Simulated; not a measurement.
Structure data:

```cif
data_structure
_symmetry_space_group_name_H-M 'P 1'
_symmetry_Int_Tables_number 1
_cell_length_a 4.4295
_cell_length_b 4.4295
_cell_length_c 5.9151
_cell_angle_alpha 90.000
_cell_angle_beta 90.000
_cell_angle_gamma 120.000
_cell_volume 100.51
loop_
_atom_site_label
_atom_site_type_symbol
_atom_site_fract_x
_atom_site_fract_y
_atom_site_fract_z
_atom_site_occupancy
Ba1 Ba 0.00000 0.00000 0.99204 1
Tl1 Tl 0.66667 0.33333 0.55042 1
Si1 Si 0.33333 0.66667 0.45581 1
H1 H 0.66667 0.33333 0.87542 1
```

Question: Give a crystallographic description of this input.

Answer: Its composition is BaTlSiH. Space group: P3m1 (No. 156). Lattice: primitive hexagonal. Counting shared atoms by their share gives 1 Ba, 1 Tl, 1 Si, 1 H, or 4 atoms. Tl bonds to three Si and one H in a distorted tetrahedral arrangement (2.62 Å to Si, 1.92 Å to H). Si is linked to six Ba and three Tl (3.75 to 4.07 Å to Ba, 2.62 Å to Tl). The H atoms are each bonded to three Ba and one Tl in a distorted tetrahedral arrangement (2.65 Å to Ba, 1.92 Å to Tl). With all bonds counted the structure is a three-dimensional framework. Leaving out the bonds to Ba, what remains is TlSiH layers parallel to (001).

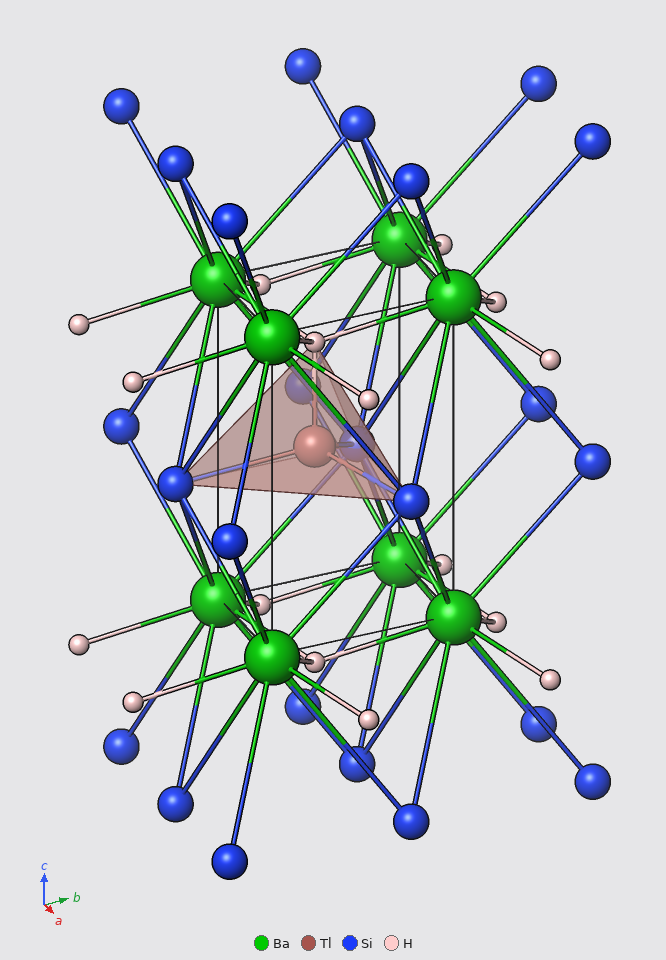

The crystal in a polyhedral representation, seen slightly off an axis. The outline marks the conventional unit cell. A few atoms beyond the faces are included. Colours: barium green, thallium brown, silicon blue, hydrogen pink.

It goes back to a structure as deposited in the Crystallography Open Database, with elements exchanged, so it need not be a known form of the compound. The cell was then strained or its atoms displaced on purpose. The program was used for an electronic-structure calculation on it.

At this level of theory the cell isn't at rest (forces up to 0.9 eV/Å), so its distances can differ from those at equilibrium, the more so the softer the solid.

Cost: the PBEsol single point behind this (4 atoms in its input) took 38 s of wall time on one thread (processor not recorded). The command was `dft run input.yaml --threads 1 --pin off --max-ram 1331MiB --backend cpu --events-out ev --progress --plain --runs-dir out`. The program was a development build.
